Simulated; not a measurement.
# Magnons of MnAu₂

MnAu₂ (space group I4/mmm, No. 139), with a = 3.388 Å and c = 8.755 Å. Magnons computed with PBEsol, from exchange couplings between the atomic moments.

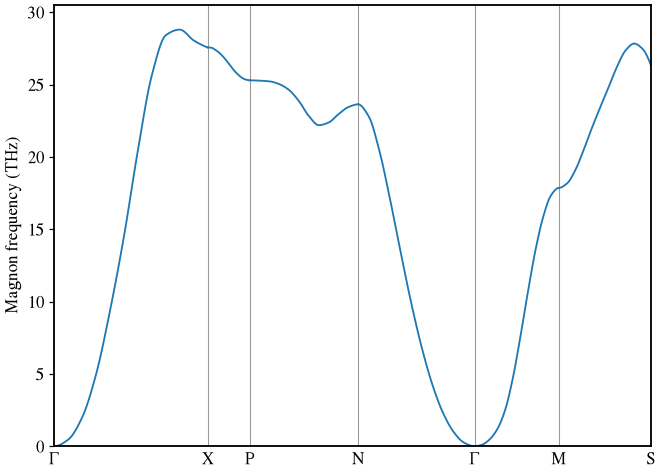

The order computed is ferromagnetic, with moments of 3.87 μB on Mn. Of the magnetic orders that were compared for this material it has the lowest energy; the real crystal may still order differently. The one branch reaches up to 28.80 THz, between X and Γ, about 18 % of the way from X. From Γ towards X the energy starts as the square of the wavevector, as it should in a ferromagnet. The calculation is adiabatic: no gap from magnetic anisotropy, and no damping, which in a metal can wash out the upper branches.

Run time: 49 min on 4 threads of Arm Neoverse V1, shared host (SCF, exchange couplings and bands, from a saved state, PBEsol, spin-polarised, MnAu2, 3 atoms, k-mesh 16×16×16, cutoff 420 eV). The earlier runs whose files it reads are not counted.
